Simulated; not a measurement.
# Co: an axial (c/a) deformation path

The task, for Co: look for other minima along an axial (c/a) path.

Program: an electronic-structure code. Level of theory: DFT PBE, scalar-relativistic, plane waves, PAW. These are calculated values, not measurements.

### 1 The system as given

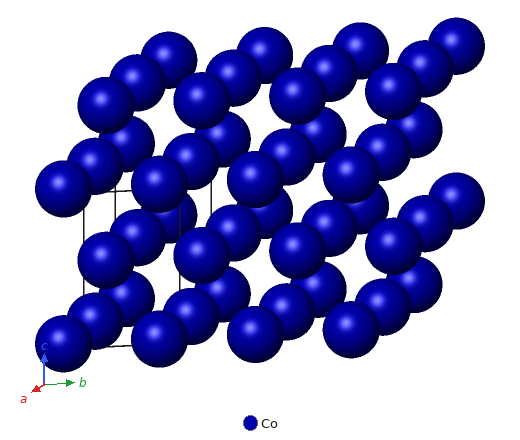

The starting structure, seen slightly off an axis (cobalt blue). 3×4×2 cells are drawn.

Structure file:

```
CELL_PARAMETERS angstrom
2.48736 0.00000 0.00000
-1.24368 2.15412 0.00000
0.00000 0.00000 4.06329
ATOMIC_POSITIONS crystal
Co 0.66667 0.33333 0.25986
Co 0.33333 0.66667 0.74014
```

It goes back to an entry of the Materials Project, which need not be the stable form.

The cell is taken as given, not relaxed at this level.

### 2 The reference: the undisturbed cell on the scan's mesh

Contents of input.yaml:

```yaml
crystal:
  lattice:
    - [2.4873648738, 0.0, 0.0]
    - [-1.2436824369, 2.1541211692, 0.0]
    - [0.0, 0.0, 4.0632895034]
  atoms:
    - { symbol: Co, position: [0.6666666667, 0.3333333333, 0.259861], spin: 1.93 }
    - { symbol: Co, position: [0.3333333333, 0.6666666667, 0.740139], spin: 1.93 }
basis:
  ecutwfc: 420
kpoints:
  mp_grid: { grid: [24, 24, 14] }
hamiltonian:
  xc: pbe
scf:
  occupations: { method: gaussian, width: 0.15 }
output:
  forces: true
  stress: true
  eigenvalues: true
  populations: true
  write_density: true
  write_potential: true
  elf: true
  volumetric_format: npy
magnetization:
  spin_polarized: true
```

On the command line:

```bash
$ dft run input.yaml --threads 1 --pin off --max-ram 2560MiB --backend cpu --events-out ev --progress --plain --runs-dir out
```

Output (excerpt; [...] marks lines left out):

```text
Warning: RAYON_NUM_THREADS=1 ignored (pool sized by the plan → 1); use --threads N
[...]
Pseudopotentials: kind: paw
Pseudopotential: Co, paw, valence charge 17, recommended cutoff 420 eV (normal), Co.paw
Functional definition: PBE
[...]
Crystal: 2 atoms, lattice volume = 21.771 Å³
Basis set: ecut = 420 eV, 391 PW (Γ), exchange–correlation on 36×36×60 points (8 copies of the dense FFT grid, shifted against one another)
Bands: 23, of which v1, the nominal top of the filled ones, is band 17 counted from 1 (16 counted from 0)
Symmetry: 12 space group operations
Space group: P-3m1 (ITA 164), of the structure as read, at distance tolerance 2.8e-5 Å
Magnetic group: BNS 164.85 (UNI 1315), of the structure as read, at distance tolerance 2.8e-5 Å
k-points: 776 of 8064
[...]
Starting moments: Σ|m| = 3.86 μB on 2 of 2 sites
[...]
SCF iter   1: F=—  HF=-10251.659669 eV  |F-HF|=—  |Δ(HF+E_count)|=         —  Δρ=8.62e-2 (↑5.07e-2 ↓8.62e-2)  dr2=2.33e0  dr2_m=8.59e-2  M=3.439 μB ∫|m|=3.586 μB  β_m=0.30  ethr=3.10e-3  ⟨swp⟩=4.7  Hψ=129384  notcnv=0
[...]
SCF iter  10: F=-10252.293957 eV  HF=-10252.293957 eV  |F-HF|=8.04e-10  |Δ(HF+E_count)|=   1.19e-8  Δρ=2.80e-6 (↑9.62e-7 ↓2.80e-6)  dr2=1.53e-9  dr2_m=2.59e-10  M=3.249 μB ∫|m|=3.580 μB  ethr=7.54e-11  ⟨swp⟩=7.7  Hψ=214833  notcnv=0
[...]
SCF converged after 10 iterations
Magnetization: 3.2494 μB (18.6247 up, 15.3753 down)
Absolute magnetization: 3.5811 μB (∫|ρ↑−ρ↓|, with the PAW one-centre terms)
Spin contamination: 0.0571 ħ² per cell (⟨S²⟩ above its minimum at these occupations)
Per-site moments (μB) at R_I (Å): [(1.7022336125794963, 0.9994691688402235), (1.7022336125794955, 0.9994691688402235)]
Free energy (F): -10252.293957 eV
[...]
E sigma→0 (E₀):  -10252.284773 eV
Entropy (-TS):   -0.018366 eV (-9.183 meV/atom)
Fermi energy:    18.645484 eV
[...]
--- Forces (eV/Å), atoms counted from 1 ---
  atom   1  Co    -0.00000000     0.00000000    -0.50370882
  atom   2  Co     0.00000000    -0.00000000     0.50370882
[...]
--- Stress (GPa, compression-positive) ---
        1.154165       0.000000       0.000000
        0.000000       1.154165      -0.000000
        0.000000      -0.000000      -0.701563
  P = ⅓ Tr σ = 0.5356 GPa (5.356 kbar)
--- Band table (eV; the first three rows and the last of 1552) ---
  k-point 0 ↑: bands = ["-77.4580", "-77.4010", "-40.8565", "-40.5698", "-40.5698", "-40.5307", "-40.5221", "-40.5221", "9.6158", "13.4226", "15.9498", "16.0018", "16.0018", "16.3010", "16.3010", "16.7114", "16.7114", "17.7893", "17.7893", "18.3672", "24.7040", "40.4871", "42.9556"]
[...]
--- Löwdin populations: 2 sites ---
  site symbol       q [e]    m [muB]
     0     Co     16.7801     1.6907
     1     Co     16.7801     1.6907
  spilling = 0.012933 (of n_electrons = 34.000000)
```

It took 55 s on 1 thread of Intel Xeon Platinum 8488C (Sapphire Rapids), shared host; peak memory 0.87 GiB.

Site by site:

| atom | moment in the atom's sphere (μB) | Löwdin electrons |
| --- | --- | --- |
| Co1 | 1.70 | 16.78 |
| Co2 | 1.70 | 16.78 |

The Löwdin counts miss 0.44 of the 34 electrons, which the atomic orbitals do not span, so they are no charges.

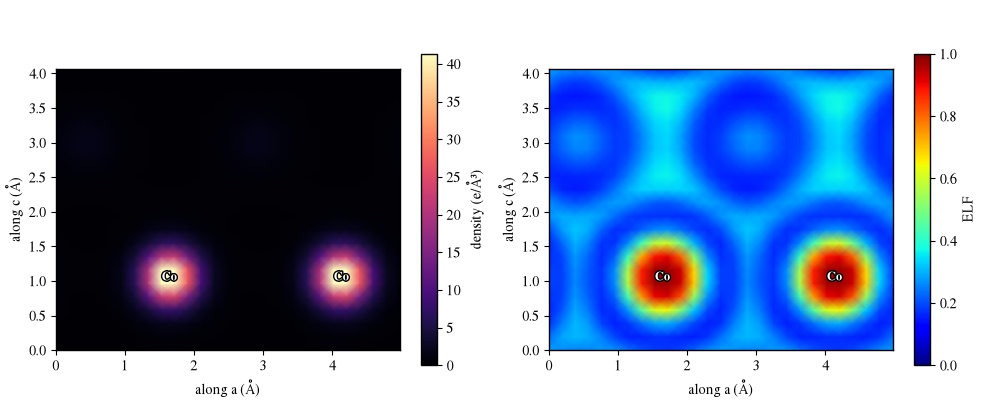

Density (left) and ELF (right) in a lattice plane of the grid's cell (edges 2.49 and 4.06 Å, at 0.333 of the third edge), which holds Co. Only atoms in the plane are labelled; the density scale stops at 41.32 e/Å³. Both are smooth fields of the valence electrons: close to the nuclei they are not physical.

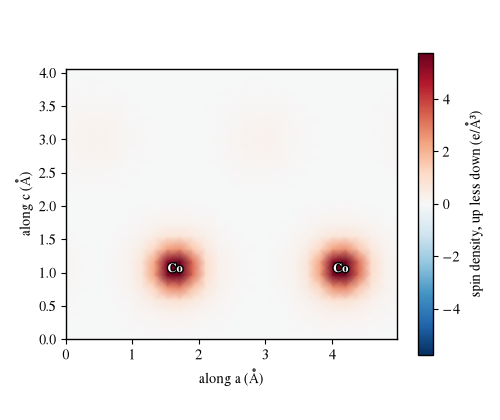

Spin density in a lattice plane of the grid's cell (edges 2.49 and 4.06 Å, at 0.333 of the third edge), which holds Co.

Reference values: F = -10252.2940 eV; pressure 0.54 GPa; largest force 0.504 eV/Å; gap on the mesh none (metal).

### 3 Setting up an axial (c/a) deformation path

At fixed volume and fractional coordinates, lengths along (0.000, 0.000, 1.000) are scaled against those across it; ρ is that ratio over its starting value.

### 4 ρ = 0.850

Changes to input.yaml since step 2:

```diff
@@ -2,5 +2,5 @@
   lattice:
-    - [2.4873648738, 0.0, 0.0]
-    - [-1.2436824369, 2.1541211692, 0.0]
-    - [0.0, 0.0, 4.0632895034]
+    - [2.6258294918, 0.0, 0.0]
+    - [-1.3129147459, 2.2740350459, 0.0]
+    - [0.0, 0.0, 3.6460592072]
   atoms:
@@ -21,6 +21,2 @@
   populations: true
-  write_density: true
-  write_potential: true
-  elf: true
-  volumetric_format: npy
 magnetization:
```

On the command line:

```bash
$ dft run input.yaml --threads 1 --pin off --max-ram 2560MiB --backend cpu --events-out ev --progress --plain --runs-dir out
```

Output (excerpt; [...] marks lines left out):

```text
Warning: RAYON_NUM_THREADS=1 ignored (pool sized by the plan → 1); use --threads N
[...]
[... 3 set-up lines as earlier in the session ...]
[...]
Crystal: 2 atoms, lattice volume = 21.771 Å³
Basis set: ecut = 420 eV, 427 PW (Γ), exchange–correlation on 36×36×50 points (8 copies of the dense FFT grid, shifted against one another)
Bands: 23, of which v1, the nominal top of the filled ones, is band 17 counted from 1 (16 counted from 0)
[... 2 set-up lines as earlier in the session ...]
Magnetic group: BNS 164.85 (UNI 1315), of the structure as read, at distance tolerance 2.8e-5 Å
k-points: 776 of 8064
[...]
Starting moments: Σ|m| = 3.86 μB on 2 of 2 sites
[...]
Absolute magnetization: 3.5033 μB (∫|ρ↑−ρ↓|, with the PAW one-centre terms)
Spin contamination: 0.0538 ħ² per cell (⟨S²⟩ above its minimum at these occupations)
Per-site moments (μB) at R_I (Å): [(1.6662084981338632, 0.9554300728184978), (1.6662084981338632, 0.9554300728184978)]
Free energy (F): -10252.000316 eV
[...]
E sigma→0 (E₀):  -10251.988516 eV
Entropy (-TS):   -0.023600 eV (-11.800 meV/atom)
Fermi energy:    18.653417 eV
[...]
--- Forces (eV/Å), atoms counted from 1 ---
  atom   1  Co    -0.00000000     0.00000000    -0.87271910
  atom   2  Co     0.00000000    -0.00000000     0.87271910
[...]
--- Stress (GPa, compression-positive) ---
       -6.951862       0.000000       0.000000
        0.000000      -6.951862       0.000000
        0.000000       0.000000      30.579729
  P = ⅓ Tr σ = 5.5587 GPa (55.587 kbar)
--- Band table (eV; the first three rows and the last of 1552) ---
[... band rows left out ...]
[...]
--- Löwdin populations: 2 sites ---
  site symbol       q [e]    m [muB]
     0     Co     16.7905     1.6545
     1     Co     16.7905     1.6545
  spilling = 0.012325 (of n_electrons = 34.000000)
```

It took 53 s on 1 thread of Intel Xeon Platinum 8488C (Sapphire Rapids), shared host; peak memory 0.87 GiB.

Per atom:

| atom | moment in the atom's sphere (μB) | Löwdin electrons |
| --- | --- | --- |
| Co1 | 1.67 | 16.79 |
| Co2 | 1.67 | 16.79 |

The Löwdin counts miss 0.42 of the 34 electrons, which the atomic orbitals do not span, so they are no charges.

### 5 A further run, with the input changed

Changes to input.yaml since step 4:

```diff
@@ -8,8 +8,6 @@
     - { symbol: Co, position: [0.3333333333, 0.6666666667, 0.740139], spin: 1.93 }
-basis:
-  ecutwfc: 420
 kpoints:
-  mp_grid: { grid: [24, 24, 14] }
+  mp_grid: { grid: [24, 24, 14], shift: [0.5, 0.5, 0.5] }
 hamiltonian:
-  xc: pbe
+  xc: pbesol
 scf:
@@ -18,5 +16,4 @@
   forces: true
+  eigenvalues: true
   stress: true
-  eigenvalues: true
-  populations: true
 magnetization:
```

On the command line:

```bash
$ dft run input.yaml --threads 1 --pin off --max-ram 2560MiB --backend cpu --events-out ev --progress --plain --runs-dir out
```

Output:

```text
Warning: crystal.symmetry: narrowed to the stabiliser of the k-point mesh — unitary ops 12 → 4; excluded 8 operations that carry a point of the 24×24×14 mesh (shift [0.5, 0.5, 0.5]) off the mesh (the run samples exactly the mesh kpoints.mp_grid names, as under crystal.symmetry.detect: false, and its converged state has the mesh's symmetry, not the crystal's; ε∞, the Born charges and the force constants of a linear response (`dielectric:` by the response, `phonons.method: dfpt`) are averaged over those of the crystal's operations that the state keeps within a tolerance, where `mesh_tensors`, `unaveraged_element` or `gamma_mean_max_change_ev_ang2` stands beside them; a row that `dielectric.field_direction` solves alone is averaged likewise, with nothing beside; a Γ-centred mesh of equal divisions is mapped onto itself by every operation and keeps the whole group, as does a half-shifted one under kpoints.further_shifts: images)
Warning: RAYON_NUM_THREADS=1 ignored (pool sized by the plan → 1); use --threads N
Engine: dft, x86_64-unknown-linux-gnu
[... 2 set-up lines as earlier in the session ...]
Functional definition: PBEsol
  exchange = pbesol_x
  correlation = pbesol_c
Crystal: 2 atoms, lattice volume = 21.771 Å³
Basis set: ecut = 420 eV, 427 PW (Γ), exchange–correlation on 36×36×50 points (8 copies of the dense FFT grid, shifted against one another)
Bands: 23, of which v1, the nominal top of the filled ones, is band 17 counted from 1 (16 counted from 0)
Symmetry: 4 space group operations
k-points: 2100 of 8064
Non-local potential: Co, projectors of the file, l = 0: 3, l = 1: 2, l = 2: 3, l = 3: 1
PAW form: soft (Blöchl's): semilocal exchange-correlation on the pseudo side does not see the compensation charge
PAW frozen core: Co, regenerated for the run's functional, and the local potential with it (the file was generated under x = pbe(κ = 0.804, μ = 0.2195149727645171), c = pbe(β = 0.06672455060314922))
PAW one-centre angular grid: Co, 590 points (default); XC on 64 Gauss nodes
Initial density: superposition of atomic densities (chi_scale 0.1, normalization cell)
Starting moments: Σ|m| = 3.86 μB on 2 of 2 sites
Initial wavefunctions: pseudopotential atomic-orbital guess
Functional: x = pbesol(κ = 0.804, μ = 0.12345679012345678), c = pbesol(β = 0.046)
SCF iter   1: F=—  HF=-10185.142656 eV  |F-HF|=—  |Δ(HF+E_count)|=         —  Δρ=8.98e-2 (↑8.98e-2 ↓6.89e-2)  dr2=2.89e0  dr2_m=1.12e-1  M=3.069 μB ∫|m|=3.198 μB  β_m=0.30  ethr=3.10e-3  ⟨swp⟩=4.8  Hψ=350626  notcnv=0
Mixer restart at iter 1: flushing history
preconditioner: auto → none  [metal: Δε(μ)=0.000 eV  Ē_g=8.903 eV  σ=0.150 eV  W_gap=0.00  n_scr=8 (ndim 8)  ℏωp=33.8 eV  f_vac=0.000  D(μ)=2.66/eV (n_scr^D=34)  sad-step TF]
SCF iter   2: F=—  HF=-10184.182549 eV  |F-HF|=—  |Δ(HF+E_count)|=   9.60e-1  Δρ=3.65e-2 (↑1.23e-2 ↓3.65e-2)  dr2=1.95e-1  dr2_m=8.92e-2  M=3.369 μB ∫|m|=3.534 μB  β_m=0.33  ethr=3.10e-3  ⟨swp⟩=2.7  Hψ=191751  notcnv=0  defer=5035
SCF iter   3: F=—  HF=-10184.697275 eV  |F-HF|=—  |Δ(HF+E_count)|=   5.15e-1  Δρ=2.32e-2 (↑2.32e-2 ↓1.08e-2)  dr2=3.52e-2  dr2_m=4.45e-2  M=3.351 μB ∫|m|=3.549 μB  β_m=0.48  ethr=5.75e-4  ⟨swp⟩=2.0  Hψ=131062  notcnv=0  defer=5035
SCF iter   4: F=—  HF=-10185.289961 eV  |F-HF|=—  |Δ(HF+E_count)|=   5.93e-1  Δρ=2.03e-2 (↑2.03e-2 ↓6.04e-3)  dr2=7.28e-2  dr2_m=1.40e-2  M=3.280 μB ∫|m|=3.511 μB  β_m=0.74  ethr=1.04e-4  ⟨swp⟩=2.1  Hψ=157647  notcnv=0  defer=5035
SCF iter   5: F=—  HF=-10185.623119 eV  |F-HF|=—  |Δ(HF+E_count)|=   3.33e-1  Δρ=1.33e-2 (↑1.33e-2 ↓5.17e-3)  dr2=4.93e-2  dr2_m=3.60e-3  M=3.211 μB ∫|m|=3.474 μB  β_m=0.63  ethr=1.04e-4  ⟨swp⟩=2.0  Hψ=192200  notcnv=0  defer=4947
SCF iter   6: F=—  HF=-10185.651900 eV  |F-HF|=—  |Δ(HF+E_count)|=   2.88e-2  Δρ=6.15e-3 (↑6.15e-3 ↓5.74e-4)  dr2=5.40e-3  dr2_m=1.85e-3  M=3.187 μB ∫|m|=3.461 μB  β_m=0.82  ethr=1.04e-4  ⟨swp⟩=2.1  Hψ=162965  notcnv=0  defer=4396
SCF iter   7: F=—  HF=-10185.656303 eV  |F-HF|=—  |Δ(HF+E_count)|=   4.40e-3  Δρ=1.19e-3 (↑6.44e-4 ↓1.19e-3)  dr2=3.11e-5  dr2_m=1.63e-4  M=3.177 μB ∫|m|=3.458 μB  β_m=0.91  ethr=1.59e-5  ⟨swp⟩=2.4  Hψ=161021  notcnv=0  defer=3186
SCF iter   8: F=—  HF=-10185.656325 eV  |F-HF|=—  |Δ(HF+E_count)|=   2.21e-5  Δρ=4.80e-4 (↑1.21e-4 ↓4.80e-4)  dr2=3.82e-5  dr2_m=7.58e-6  M=3.178 μB ∫|m|=3.460 μB  β_m=0.78  ethr=9.14e-8  ⟨swp⟩=2.1  Hψ=165213  notcnv=0  defer=2849
SCF iter   9: F=—  HF=-10185.656314 eV  |F-HF|=—  |Δ(HF+E_count)|=   1.11e-5  Δρ=4.34e-5 (↑1.22e-5 ↓4.34e-5)  dr2=2.33e-7  dr2_m=8.77e-8  M=3.177 μB ∫|m|=3.460 μB  β_m=0.89  ethr=9.14e-8  ⟨swp⟩=2.2  Hψ=129073  notcnv=0  defer=2813
SCF iter  10: F=—  HF=-10185.656314 eV  |F-HF|=—  |Δ(HF+E_count)|=   4.13e-8  Δρ=1.14e-5 (↑8.43e-6 ↓1.14e-5)  dr2=4.98e-8  dr2_m=1.14e-9  M=3.177 μB ∫|m|=3.460 μB  β_m=0.81  ethr=6.85e-10  ⟨swp⟩=1.9  Hψ=144248  notcnv=0  defer=2811
SCF iter  11: F=-10185.656314 eV  HF=-10185.656314 eV  |F-HF|=5.46e-11  |Δ(HF+E_count)|=   1.13e-8  Δρ=1.25e-6 (↑7.58e-7 ↓1.25e-6)  dr2=1.38e-10  dr2_m=8.92e-11  M=3.177 μB ∫|m|=3.460 μB  ethr=1.47e-10  ⟨swp⟩=4.9  Hψ=354298  notcnv=0
SCF 1 converged in 11 iterations: F = -10185.656314 eV  dr2 = 1.38e-10
the search or the solves at the SCF's close seem to have found levels that the self-consistency loop had missed (the run counts 1). By its estimate they hold under 1e-12 electrons; where the run keeps them, the occupations were computed again with them
SCF converged after 11 iterations
Magnetization: 3.1774 μB (18.5887 up, 15.4113 down)
Absolute magnetization: 3.4610 μB (∫|ρ↑−ρ↓|, with the PAW one-centre terms)
Spin contamination: 0.0483 ħ² per cell (⟨S²⟩ above its minimum at these occupations)
Per-site moments (μB) at R_I (Å): [(1.6529691435008504, 0.9554300728184978), (1.6529691435008496, 0.9554300728184978)]
Free energy (F): -10185.656314 eV
Harris-Foulkes:  -10185.656314 eV  (|F-HF|=5.46e-11)
Internal energy: -10185.632618 eV  (E = F + TS)
E sigma→0 (E₀):  -10185.644466 eV
Entropy (-TS):   -0.023696 eV (-11.848 meV/atom)
Fermi energy:    18.465090 eV
--- Per-component energies (eV) ---
  E_band       = -492.699774
  E_kinetic    = 908.490075
  E_local      = -5719.419244  (includes V_loc(G=0)·N_el)
  E_nonlocal   = 912.863149
  E_hartree    = 2395.052143
  E_xc         = -315.418910
  E_vxc        = -408.917506  (∫ρ·V_xc dr)
  E_paw        = -2966.201631  (= ΣΔE_a)
  E_vpaw       = -975.820045  (= ΣTr[D̂ρ^β])
  E_aug_tail   = 0.000122  (compensation charges beyond the density's cutoff)
  E_ewald      = -5401.375161
  E_core_change = 0.376838  (= ΣΔE_core)
  E_smearing   = -0.023696  (= −TS)
  E_closure    = 0.000000  (closes the sum)
  Σ components = -10185.656314   (vs F -10185.656314, Δ=0.00e0)
--- Forces (eV/Å), atoms counted from 1 ---
  atom   1  Co    -0.00053733     0.00031023    -0.81988478
  atom   2  Co     0.00053733    -0.00031023     0.81988478
  max |Σ_I F_I| component: 0.00e0 eV/Å
--- Stress (GPa, compression-positive) ---
      -16.790203      -0.015043       0.002482
       -0.015043     -16.807573      -0.001433
        0.002486      -0.001435      19.891851
  P = ⅓ Tr σ = -4.5686 GPa (-45.686 kbar)
--- Band table (eV; the first three rows and the last of 4200) ---
  k-point 0 ↑: bands = ["-77.2749", "-77.1712", "-40.8463", "-40.6079", "-40.6071", "-40.5001", "-40.4983", "-40.3890", "9.4553", "13.2976", "15.6730", "15.7220", "15.9731", "15.9997", "16.3341", "16.3544", "16.5836", "17.7208", "17.8358", "20.2631", "27.1450", "37.8371", "38.6280"]
  k-point 1 ↑: bands = ["-77.2725", "-77.1736", "-40.8357", "-40.6053", "-40.6047", "-40.5028", "-40.5007", "-40.4000", "9.5825", "13.3115", "15.5581", "15.5940", "16.0312", "16.0871", "16.3487", "16.3944", "16.5598", "17.7230", "17.8523", "19.6901", "27.9444", "37.8512", "38.7400"]
  k-point 2 ↑: bands = ["-77.2679", "-77.1782", "-40.8150", "-40.6004", "-40.5998", "-40.5082", "-40.5056", "-40.4213", "9.8338", "13.3247", "15.4475", "15.4766", "15.9759", "16.0284", "16.3796", "16.5532", "16.6094", "17.6871", "17.8701", "18.8659", "29.2569", "37.8817", "38.9578"]
  k-point 2099 ↓: bands = ["-75.2188", "-75.1819", "-38.7960", "-38.7700", "-38.7000", "-38.6614", "-38.5857", "-38.5274", "14.2371", "14.7952", "15.3553", "15.9698", "16.6664", "17.8624", "18.4731", "19.1983", "19.5810", "20.0468", "20.6623", "22.3656", "29.1602", "30.4565", "30.9018"]
Error: SIGTERM received: cancelled ahead of the end of the searches for a lower state and the checks behind the self-consistent cycle: the result that stood is reported, with what was made of it, and may lie above the state on which the run would have ended. A resume of <dir> goes on from the state saved last, or from a result that was left at `state.next`, and makes the searches and checks that nothing else bars: give the resume the same folder of runs
Name the folder of runs with --runs-dir
```

Run time: 2 min. Hardware: 1 thread of Intel Xeon Platinum 8488C (Sapphire Rapids), shared host.

### 6 Diagnosis

The run was stopped at its time limit. Its main SCF had converged; what was cut off is the work after it.

### 7 Point ρ = 1.200

Changes to input.yaml since step 4:

```diff
@@ -2,5 +2,5 @@
   lattice:
-    - [2.6258294918, 0.0, 0.0]
-    - [-1.3129147459, 2.2740350459, 0.0]
-    - [0.0, 0.0, 3.6460592072]
+    - [2.3406999632, 0.0, 0.0]
+    - [-1.1703499816, 2.0271056308, 0.0]
+    - [0.0, 0.0, 4.5884421822]
   atoms:
```

On the command line:

```bash
$ dft run input.yaml --threads 1 --pin off --max-ram 2560MiB --backend cpu --events-out ev --progress --plain --runs-dir out
```

Output (excerpt; [...] marks lines left out):

```text
Warning: RAYON_NUM_THREADS=1 ignored (pool sized by the plan → 1); use --threads N
[...]
[... 3 set-up lines as earlier in the session ...]
[...]
Crystal: 2 atoms, lattice volume = 21.771 Å³
Basis set: ecut = 420 eV, 411 PW (Γ), exchange–correlation on 32×32×64 points (8 copies of the dense FFT grid, shifted against one another)
Bands: 23, of which v1, the nominal top of the filled ones, is band 17 counted from 1 (16 counted from 0)
[... 2 set-up lines as earlier in the session ...]
Magnetic group: BNS 164.85 (UNI 1315), of the structure as read, at distance tolerance 2.8e-5 Å
k-points: 776 of 8064
[...]
Starting moments: Σ|m| = 3.86 μB on 2 of 2 sites
[...]
Absolute magnetization: 3.5777 μB (∫|ρ↑−ρ↓|, with the PAW one-centre terms)
Spin contamination: 0.0492 ħ² per cell (⟨S²⟩ above its minimum at these occupations)
Per-site moments (μB) at R_I (Å): [(1.7128452582984903, 0.9655387348275017), (1.7128452582984899, 0.9655387348275017)]
Free energy (F): -10251.820868 eV
[...]
E sigma→0 (E₀):  -10251.807400 eV
Entropy (-TS):   -0.026935 eV (-13.468 meV/atom)
Fermi energy:    18.772623 eV
[...]
--- Forces (eV/Å), atoms counted from 1 ---
  atom   1  Co    -0.00000000    -0.00000000    -0.21769674
  atom   2  Co     0.00000000     0.00000000     0.21769674
[...]
--- Stress (GPa, compression-positive) ---
       28.618690      -0.000000      -0.000000
       -0.000000      28.618690      -0.000000
       -0.000000       0.000000     -25.743407
  P = ⅓ Tr σ = 10.4980 GPa (104.980 kbar)
--- Band table (eV; the first three rows and the last of 1552) ---
[... band rows left out ...]
[...]
--- Löwdin populations: 2 sites ---
  site symbol       q [e]    m [muB]
     0     Co     16.7817     1.7113
     1     Co     16.7817     1.7113
  spilling = 0.012843 (of n_electrons = 34.000000)
```

Run time: 46 s. Hardware: 1 thread of Intel Xeon Platinum 8488C (Sapphire Rapids), shared host; peak memory 0.87 GiB.

[end of part 1 of 2]
